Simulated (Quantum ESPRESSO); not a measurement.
# Angle-resolved view of the (001) face of hcp Zn (6-atom slab), part 4 of 5

Wanted: the bands by layer, the work function or ionisation potential, and valence spectra of the (001) face of hcp Zn (6-atom slab).

Quantum ESPRESSO 7.5; DFT, PBEsol, plane waves, ultrasoft GBRV pseudopotentials, scalar-relativistic.

So far, work function, upper face (eV): step 5 (planar potential and vacuum level) 4.21.

## (6) Bands by layer

The bands are solved at chosen points on the fixed potential, and their plane-wave coefficients give each state's share by layer.

bands.in

```
&control
  calculation = 'bands'
  prefix = 'pes'
  outdir = './tmp'
  pseudo_dir = './pp'
  verbosity = 'high'
/
&system
  ibrav = 0
  nat = 6
  ntyp = 1
  ecutwfc = 40.0
  ecutrho = 200.0
  occupations = 'smearing'
  nbnd = 68
  smearing = 'fd'
  degauss = 0.00367
/
&electrons
  conv_thr = 3.6e-08
  mixing_beta = 0.3
  electron_maxstep = 120
  mixing_mode = 'local-TF'
  diago_full_acc = .true.
/
ATOMIC_SPECIES
Zn 65.3800 zn_pbesol_v1.uspp.F.UPF
CELL_PARAMETERS angstrom
 2.670000120 0.000000000 0.000000000
 -1.335000060 2.312286850 0.000000000
 0.000000000 0.000000000 25.415002210
ATOMIC_POSITIONS crystal
Zn 0.333333330 0.666666670 0.733498320
Zn 0.666666670 0.333333330 0.640074750
Zn 0.333333330 0.666666670 0.548849100
Zn 0.666666670 0.333333330 0.451150900
Zn 0.333333330 0.666666670 0.359925250
Zn 0.666666670 0.333333330 0.266501680
K_POINTS crystal
48
 0.33333333 0.33333333 0.00000000 1
 0.31666667 0.31666667 0.00000000 1
 0.30000000 0.30000000 0.00000000 1
 0.28333333 0.28333333 0.00000000 1
 0.26666667 0.26666667 0.00000000 1
 0.25000000 0.25000000 0.00000000 1
 ! [... 40 more points ...]
 0.36666667 0.26666667 0.00000000 1
 0.35000000 0.30000000 0.00000000 1
```

On the command line:

```sh
> OMP_NUM_THREADS=1 mpirun -n 4 pw.x -nk 4 -in bands.in > bands.out
```

What it wrote:

```text
[banner, memory and clock lines left out]
Program PWSCF v.7.5 starts

          URL

     Atomic positions and unit cell read from directory:
     ./tmp/pes.save/

     Message from routine setup:
     using ibrav=0 with symmetry is DISCOURAGED, use correct ibrav instead

     G-vector sticks info

     bravais-lattice index     =            0
     lattice parameter (alat)  =       5.0456  a.u.
     unit-cell volume          =    1058.8629 (a.u.)^3
     number of atoms/cell      =            6
     number of atomic types    =            1
     number of electrons       =       120.00
     number of Kohn-Sham states=           68
     kinetic-energy cutoff     =      40.0000  Ry
     charge density cutoff     =     200.0000  Ry
     Exchange-correlation= SLA  PW   PSX  PSC
                           (   1   4  10   8   0   0   0)

     celldm(1)=   5.045569  celldm(2)=   0.000000  celldm(3)=   0.000000
     celldm(4)=   0.000000  celldm(5)=   0.000000  celldm(6)=   0.000000

     crystal axes: (cart. coord. in units of alat)
               a(1) = (   1.000000   0.000000   0.000000 )
               a(2) = (  -0.500000   0.866025   0.000000 )
               a(3) = (   0.000000   0.000000   9.518727 )

     reciprocal axes: (cart. coord. in units 2 pi/alat)
               b(1) = (  1.000000  0.577351 -0.000000 )
               b(2) = (  0.000000  1.154701  0.000000 )
               b(3) = (  0.000000 -0.000000  0.105056 )

     PseudoPot. # 1 for Zn read from file:
     ./pp/zn_pbesol_v1.uspp.F.UPF
     Pseudo is Ultrasoft, Zval = 20.0
     Generated by new atomic code, or converted to UPF format
     Using radial grid of  943 points,  6 beta functions with:
                l(1) =   0
                l(2) =   0
                l(3) =   1
                l(4) =   1
                l(5) =   2
                l(6) =   2
     Q(r) pseudized with  8 coefficients,  rinner =    1.100   1.100   1.100
                                                       1.100   1.100

     atomic species   valence    mass     pseudopotential
     Zn               20.00    65.38000     Zn( 1.00)

     12 Sym. Ops., with inversion, found

                                    s                        frac. trans.

      isym =  1     identity

 cryst.   s( 1) = (     1          0          0      )
                  (     0          1          0      )
                  (     0          0          1      )

 cart.    s( 1) = (  1.0000000  0.0000000  0.0000000 )
                  (  0.0000000  1.0000000  0.0000000 )
                  (  0.0000000  0.0000000  1.0000000 )

      isym =  2     180 deg rotation - cart. axis [1,0,0]

 cryst.   s( 2) = (     1          0          0      )
                  (    -1         -1          0      )
                  (     0          0         -1      )

 cart.    s( 2) = (  1.0000000  0.0000000  0.0000000 )
                  (  0.0000000 -1.0000000  0.0000000 )
                  (  0.0000000  0.0000000 -1.0000000 )

      isym =  3     120 deg rotation - cryst. axis [0,0,1]

 cryst.   s( 3) = (     0          1          0      )
                  (    -1         -1          0      )
                  (     0          0          1      )

 cart.    s( 3) = ( -0.5000000 -0.8660258  0.0000000 )
                  (  0.8660250 -0.5000000  0.0000000 )
                  (  0.0000000  0.0000000  1.0000000 )

      isym =  4     120 deg rotation - cryst. axis [0,0,-1]

 cryst.   s( 4) = (    -1         -1          0      )
                  (     1          0          0      )
                  (     0          0          1      )

 cart.    s( 4) = ( -0.5000000  0.8660258  0.0000000 )
                  ( -0.8660250 -0.5000000  0.0000000 )
                  (  0.0000000  0.0000000  1.0000000 )

      isym =  5     180 deg rotation - cryst. axis [0,1,0]

 cryst.   s( 5) = (    -1         -1          0      )
[...]
cart.    s( 5) = ( -0.5000000 -0.8660258  0.0000000 )
[...]
isym =  6     180 deg rotation - cryst. axis [1,1,0]

 cryst.   s( 6) = (     0          1          0      )
[...]
cart.    s( 6) = ( -0.5000000  0.8660258  0.0000000 )
[...]
isym =  7     inversion

 cryst.   s( 7) = (    -1          0          0      )
[...]
cart.    s( 7) = ( -1.0000000  0.0000000  0.0000000 )
[...]
isym =  8     inv. 180 deg rotation - cart. axis [1,0,0]

 cryst.   s( 8) = (    -1          0          0      )
[...]
cart.    s( 8) = ( -1.0000000  0.0000000  0.0000000 )
[...]
isym =  9     inv. 120 deg rotation - cryst. axis [0,0,1]

 cryst.   s( 9) = (     0         -1          0      )
[...]
cart.    s( 9) = (  0.5000000  0.8660258  0.0000000 )
[...]
isym = 10     inv. 120 deg rotation - cryst. axis [0,0,-1]

 cryst.   s(10) = (     1          1          0      )
[...]
cart.    s(10) = (  0.5000000 -0.8660258  0.0000000 )
[...]
isym = 11     inv. 180 deg rotation - cryst. axis [0,1,0]

 cryst.   s(11) = (     1          1          0      )
                  (     0         -1          0      )
                  (     0          0          1      )

 cart.    s(11) = (  0.5000000  0.8660258  0.0000000 )
                  (  0.8660250 -0.5000000  0.0000000 )
                  (  0.0000000  0.0000000  1.0000000 )

      isym = 12     inv. 180 deg rotation - cryst. axis [1,1,0]

 cryst.   s(12) = (     0         -1          0      )
                  (    -1          0          0      )
                  (     0          0          1      )

 cart.    s(12) = (  0.5000000 -0.8660258  0.0000000 )
                  ( -0.8660250 -0.5000000  0.0000000 )
                  (  0.0000000  0.0000000  1.0000000 )

   Cartesian axes

     site n.     atom                  positions (alat units)
         1        Zn     tau(   1) = (  -0.0000000   0.5773500   6.9819703  )
         2        Zn     tau(   2) = (   0.5000000   0.2886750   6.0926968  )
         3        Zn     tau(   3) = (  -0.0000000   0.5773500   5.2243447  )
         4        Zn     tau(   4) = (   0.5000000   0.2886750   4.2943822  )
         5        Zn     tau(   5) = (  -0.0000000   0.5773500   3.4260302  )
         6        Zn     tau(   6) = (   0.5000000   0.2886750   2.5367567  )

   Crystallographic axes

     site n.     atom                  positions (cryst. coord.)
         1        Zn     tau(   1) = (  0.3333333  0.6666667  0.7334983  )
         2        Zn     tau(   2) = (  0.6666667  0.3333333  0.6400748  )
         3        Zn     tau(   3) = (  0.3333333  0.6666667  0.5488491  )
[...]
Dynamical RAM for           G-vectors:       3.17 MB

     Dynamical RAM for          h,s,v(r/c):       0.85 MB

     Dynamical RAM for          <psi|beta>:       0.11 MB

     Dynamical RAM for                 psi:       9.39 MB

     Dynamical RAM for                hpsi:       9.39 MB

     Dynamical RAM for                spsi:       9.39 MB

     Dynamical RAM for      wfcinit/wfcrot:       9.49 MB

     Dynamical RAM for           addusdens:      37.63 MB

     The potential is recalculated from file :
     ./tmp/pes.save/charge-density

     negative rho (up, down):  4.926E-04 0.000E+00
     Starting wfcs are   78 randomized atomic wfcs

     Band Structure Calculation
     Davidson diagonalization with overlap

     Computing kpt #:     1  of    12 on this pool

     Computing kpt #:     2  of    12 on this pool

     Computing kpt #:     3  of    12 on this pool

     Computing kpt #:     4  of    12 on this pool

     Computing kpt #:     5  of    12 on this pool

     Computing kpt #:     6  of    12 on this pool

     Computing kpt #:     7  of    12 on this pool

     Computing kpt #:     8  of    12 on this pool

     Computing kpt #:     9  of    12 on this pool

     Computing kpt #:    10  of    12 on this pool

     Computing kpt #:    11  of    12 on this pool

     Computing kpt #:    12  of    12 on this pool

     ethr =  3.00E-11,  avg # of iterations = 29.9

     End of band structure calculation

          k = 0.3333 0.5774 0.0000 (  4551 PWs)   bands (ev):

  -120.3185-120.3185-120.3110-120.3110-120.0561-120.0561 -74.6358 -74.6358
   -74.6353 -74.6353 -74.6342 -74.6342 -74.6284 -74.6272 -74.6272 -74.6271
   -74.6236 -74.6236 -74.3791 -74.3791 -74.3708 -74.3708 -74.3707 -74.3707
    -2.1081  -2.0291  -2.0143  -2.0143  -1.9661  -1.9661  -1.8288  -1.8288
    -1.8218  -1.8082  -1.8059  -1.6998  -1.6998  -1.5728  -1.5728  -1.5052
    -1.4586  -1.3891  -1.3638  -1.3638  -1.3599  -1.3551  -1.2196  -1.1846
    -1.1449  -1.1449  -1.0583  -1.0583  -0.9942  -0.9942   5.8483   5.8483
     6.0572   6.2109   6.2109   6.5464   7.0754   7.0754   7.5214   8.4329
     8.4567   8.4567   9.7120   9.7288

          k = 0.3167 0.5485 0.0000 (  4547 PWs)   bands (ev):

  -120.3185-120.3185-120.3110-120.3109-120.0561-120.0561 -74.6368 -74.6368
   -74.6344 -74.6343 -74.6341 -74.6340 -74.6289 -74.6282 -74.6267 -74.6259
   -74.6236 -74.6235 -74.3791 -74.3791 -74.3720 -74.3720 -74.3693 -74.3693
    -2.1144  -2.0619  -2.0252  -1.9972  -1.9731  -1.9598  -1.8555  -1.8494
    -1.8190  -1.8108  -1.7741  -1.6949  -1.6801  -1.5911  -1.5778  -1.4962
    -1.4495  -1.4029  -1.4017  -1.3831  -1.3243  -1.3184  -1.2134  -1.1804
    -1.1692  -1.1208  -1.0652  -1.0472  -0.9883  -0.9844   4.9875   5.3924
     6.2192   6.3011   6.5320   6.7609   6.9346   7.0837   7.9307   8.0541
     8.8090   8.8887   8.9271  10.0891

          k = 0.3000 0.5196 0.0000 (  4557 PWs)   bands (ev):

  -120.3185-120.3185-120.3110-120.3110-120.0561-120.0561 -74.6378 -74.6378
   -74.6345 -74.6345 -74.6329 -74.6327 -74.6294 -74.6288 -74.6258 -74.6247
   -74.6235 -74.6232 -74.3792 -74.3792 -74.3730 -74.3730 -74.3679 -74.3679
[...]
8.5098   9.2954   9.3436   9.5067

          k = 0.2833 0.4907 0.0000 (  4539 PWs)   bands (ev):

  -120.3186-120.3186-120.3111-120.3110-120.0562-120.0562 -74.6384 -74.6384
[...]
8.9505   9.1277   9.8934  10.0491

          k = 0.2667 0.4619 0.0000 (  4535 PWs)   bands (ev):

  -120.3187-120.3187-120.3112-120.3111-120.0563-120.0563 -74.6387 -74.6386
[...]
9.5658   9.7410  10.0674  10.5456

          k = 0.2500 0.4330 0.0000 (  4553 PWs)   bands (ev):

  -120.3188-120.3188-120.3113-120.3112-120.0564-120.0564 -74.6385 -74.6385
[...]
9.5625  10.2289  10.5014  10.8834

          k = 0.2333 0.4041 0.0000 (  4553 PWs)   bands (ev):

  -120.3190-120.3190-120.3115-120.3113-120.0565-120.0565 -74.6380 -74.6379
[...]
10.2737  10.3970  10.9964  11.2087

          k = 0.2167 0.3753 0.0000 (  4555 PWs)   bands (ev):

  -120.3191-120.3191-120.3117-120.3115-120.0567-120.0567 -74.6371 -74.6370
[...]
10.7682  11.0901  11.6794  11.7587

          k = 0.2000 0.3464 0.0000 (  4557 PWs)   bands (ev):

  -120.3193-120.3193-120.3119-120.3117-120.0569-120.0569 -74.6362 -74.6360
[...]
11.4933  11.6410  11.9036  12.5541

          k = 0.1833 0.3175 0.0000 (  4539 PWs)   bands (ev):

  -120.3196-120.3196-120.3121-120.3119-120.0571-120.0571 -74.6360 -74.6359
[...]
12.2731  12.3522  12.4842  12.5502

          k = 0.1667 0.2887 0.0000 (  4529 PWs)   bands (ev):

  -120.3198-120.3198-120.3124-120.3121-120.0574-120.0574 -74.6364 -74.6361
[...]
12.0667  12.9457  13.2612  13.4038

          k = 0.1500 0.2598 0.0000 (  4511 PWs)   bands (ev):

  -120.3200-120.3200-120.3126-120.3123-120.0576-120.0576 -74.6368 -74.6364
[...]
11.6271  13.1852  13.3249  13.9121

          k = 0.1333 0.2309 0.0000 (  4493 PWs)   bands (ev):

  -120.3203-120.3203-120.3129-120.3125-120.0578-120.0578 -74.6373 -74.6367
[...]
11.2315  12.8182  12.9517  14.9183

          k = 0.1167 0.2021 0.0000 (  4481 PWs)   bands (ev):

  -120.3205-120.3205-120.3131-120.3127-120.0581-120.0581 -74.6378 -74.6370
[...]
10.8814  12.4830  12.6134  15.0494

          k = 0.1000 0.1732 0.0000 (  4465 PWs)   bands (ev):

  -120.3207-120.3207-120.3133-120.3129-120.0583-120.0583 -74.6382 -74.6374
[...]
10.5774  12.1884  12.3170  14.7647

          k = 0.0833 0.1443 0.0000 (  4459 PWs)   bands (ev):

  -120.3209-120.3209-120.3135-120.3131-120.0585-120.0585 -74.6386 -74.6377
[...]
10.3199  11.9372  12.0647  14.5136

[...]
k = 0.4667 0.3464 0.0000 (  4538 PWs)   bands (ev):

  -120.3188-120.3188-120.3113-120.3112-120.0564-120.0564 -74.6432 -74.6431
[...]
8.4862   9.2342  10.4947  12.2096

          k = 0.4500 0.3753 0.0000 (  4557 PWs)   bands (ev):

  -120.3188-120.3188-120.3113-120.3112-120.0563-120.0563 -74.6428 -74.6427
[...]
8.6172   9.3383  10.6284  12.3076

          k = 0.4333 0.4041 0.0000 (  4551 PWs)   bands (ev):

  -120.3187-120.3187-120.3112-120.3111-120.0563-120.0563 -74.6422 -74.6421
[...]
8.8001   9.4837  10.8141  12.3442

          k = 0.4167 0.4330 0.0000 (  4549 PWs)   bands (ev):

  -120.3187-120.3187-120.3112-120.3111-120.0562-120.0562 -74.6414 -74.6413
[...]
9.0343   9.6679  11.0497  11.2143

          k = 0.4000 0.4619 0.0000 (  4531 PWs)   bands (ev):

  -120.3186-120.3186-120.3111-120.3110-120.0562-120.0562 -74.6404 -74.6404
[...]
9.3185   9.8303  10.1683  10.5623

          k = 0.3833 0.4907 0.0000 (  4553 PWs)   bands (ev):

  -120.3186-120.3186-120.3111-120.3110-120.0561-120.0561 -74.6394 -74.6393
[...]
8.9776   9.5129   9.6516  10.2108

          k = 0.3667 0.5196 0.0000 (  4547 PWs)   bands (ev):

  -120.3185-120.3185-120.3110-120.3110-120.0561-120.0561 -74.6382 -74.6382
[...]
5.4326   5.4331   6.2638   6.3118   7.5470   7.6256   7.9409   8.2890
     8.8486   9.0112   9.4161  10.0204

          k = 0.3500 0.5485 0.0000 (  4551 PWs)   bands (ev):

  -120.3185-120.3185-120.3110-120.3109-120.0561-120.0561 -74.6369 -74.6369
   -74.6345 -74.6343 -74.6341 -74.6340 -74.6289 -74.6283 -74.6265 -74.6260
   -74.6236 -74.6235 -74.3791 -74.3791 -74.3721 -74.3721 -74.3693 -74.3693
    -2.1162  -2.0672  -2.0242  -1.9946  -1.9785  -1.9606  -1.8622  -1.8572
    -1.8227  -1.8017  -1.7676  -1.6981  -1.6725  -1.5941  -1.5809  -1.4901
    -1.4459  -1.4117  -1.4099  -1.3823  -1.3147  -1.3082  -1.2112  -1.1791
    -1.1612  -1.1245  -1.0622  -1.0474  -0.9912  -0.9877   5.4444   5.4693
     5.8109   5.8936   6.6526   6.7623   6.9261   7.3643   7.7867   8.0079
     8.5332   9.2649   9.3004   9.3451

     XML data file, pseudopotentials, collected wavefunctions

                                        0.00s GPU  (     425 calls)
```

Wall time 91 s (4 MPI ranks of Intel Xeon at 2.50GHz (Skylake/Cascade Lake), shared host); 6 min of CPU time.

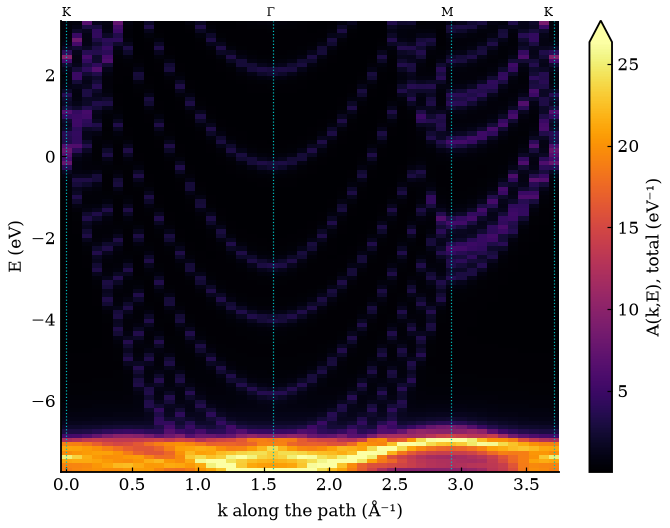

A(k,E), total over k along the path and E. Zero: Fermi level.

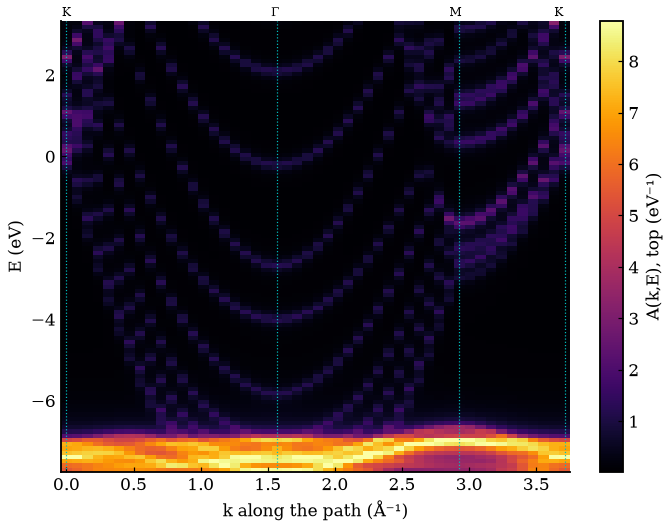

A(k,E), top over k along the path and E. Zero: Fermi level.

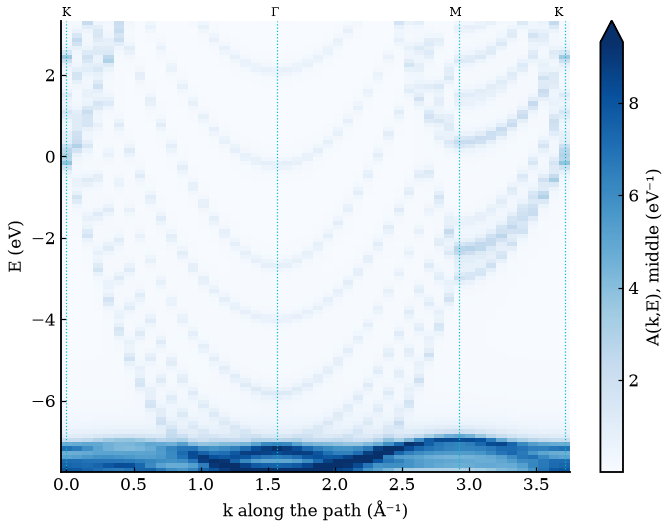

A(k,E), middle over k along the path and E. Zero: Fermi level.

Peaks of A(k,E) at the labelled points: for each region the eleven nearest the zero at most, each over 6 % of that point's highest, and the highest may be left out; weight and spread sum the levels within three half widths or 0.3 eV, so near peaks share levels. Peaks of the spectral function, the first 40 of 79 rows:

```
point  weight on  E (eV)  A (1/eV)  weight near the peak  rms spread of levels (eV)
    K      total    -7.4     24.99                    13                      0.143
    K      total   -7.18     21.04                    14                      0.154
    K      total   -0.16     7.571                     3                      0.098
    K      total    0.18     8.194                     3                      0.072
    K      total    0.52     4.261                     1                          0
    K      total    1.06     6.848                     2                          0
    K      total     1.5      3.73                     1                          0
    K      total    2.44       9.5                     3                      0.011
    K        top   -7.38     9.968                 4.458                      0.125
    K        top   -7.08     7.203                 3.881                      0.139
    K        top   -0.16     1.902                 0.716                      0.098
    K        top    0.18     2.755                 0.946                      0.066
    K        top    0.52     1.675                 0.414                          0
    K        top    1.06     2.613                  0.77                          0
    K        top     1.5     1.243                 0.329                          0
    K        top    2.42     3.021                 0.952                      0.011
    K     middle   -7.54     7.622                  4.25                      0.134
    K     middle   -7.16     6.968                 2.591                      0.102
    K     middle   -0.16     3.766                 1.569                      0.099
    K     middle    0.04     2.914                 2.139                      0.154
    K     middle    0.16     2.685                 1.107                      0.077
    K     middle    0.52      0.91                 0.171                          0
    K     middle    1.06     1.622                 0.461                          0
    K     middle     1.5     1.243                 0.343                          0
    K     middle    2.44     3.461                 1.095                      0.011
    Γ      total   -7.44     23.73                    20                      0.212
    Γ      total   -7.32     23.42                    13                      0.128
    Γ      total   -7.16     24.14                    17                       0.18
    Γ      total   -6.98     18.66                     9                      0.096
    Γ      total   -5.84     3.588                     1                          0
    Γ      total      -4      3.28                     1                          0
    Γ      total   -2.68     3.249                     1                          0
    Γ      total   -0.22     3.195                     1                          0
    Γ      total    2.08     3.208                     1                          0
    Γ        top   -7.44     9.212                 6.434                      0.201
    Γ        top   -7.18     7.259                 6.338                      0.201
    Γ        top   -6.98     7.872                 3.249                      0.096
    Γ        top   -5.84     1.173                 0.324                          0
    Γ        top      -4     1.261                 0.386                          0
    Γ        top   -2.68     1.205                 0.371                          0
```

States with weight above 0.08 nearest the zero at K of the zone, within the window kept, -8.0 to 3.3 eV (levels that the program groups as degenerate share a row):

```
E (eV)  weight, total  weight, top  weight, middle
 -7.08           2.00         0.83            0.33
 -7.01           2.00         0.97            0.06
 -0.17           2.00         0.48            1.03
  0.04           1.00         0.23            0.54
  0.19           2.00         0.71            0.57
  0.53           1.00         0.41            0.17
  1.06           2.00         0.77            0.46
  1.50           1.00         0.33            0.34
  2.41           1.00         0.33            0.34
  2.44           2.00         0.62            0.75
```

States with weight above 0.08 nearest the zero at Γ of the zone, within the window kept, -8.0 to 3.3 eV (levels that the program groups as degenerate share a row):

```
E (eV)  weight, total  weight, top  weight, middle
 -7.28           2.00         0.70            0.60
 -7.18           2.00         0.60            0.79
 -7.14           1.00         0.34            0.31
 -7.13           2.00         0.31            1.38
 -6.96           4.00         1.99            0.02
 -5.83           1.00         0.32            0.35
 -4.01           1.00         0.39            0.23
 -2.68           1.00         0.37            0.26
 -0.21           1.00         0.36            0.28
  2.09           1.00         0.37            0.23
```

States with weight above 0.08 nearest the zero at M of the zone, within the window kept, -8.0 to 3.3 eV (levels that the program groups as degenerate share a row):

```
E (eV)  weight, total  weight, top  weight, middle
 -2.63           1.00         0.41            0.18
 -2.33           1.00         0.15            0.69
 -2.22           1.00         0.30            0.39
 -1.68           1.00         0.45            0.10
 -1.58           1.00         0.42            0.16
  0.30           1.00         0.29            0.42
  0.40           1.00         0.30            0.41
  1.29           1.00         0.42            0.16
  1.50           1.00         0.35            0.29
  2.36           1.00         0.29            0.41
```

[end of part 4 of 5]

[Logs are printed without paths, hosts, clocks, repeated set-up lines and the standing remarks that a program may print on its own settings, such as how far it seeks lower states.]

[Hosts, paths, dates, database ids (printed as entryN), source tags and the programs' standing remarks are cut or masked in the printed files.]

[Maps of the electrostatic potential energy from the unnamed code leave out the sawtooth potential of an applied field or a dipole correction, so their vacuum need not be flat; work functions include it.]
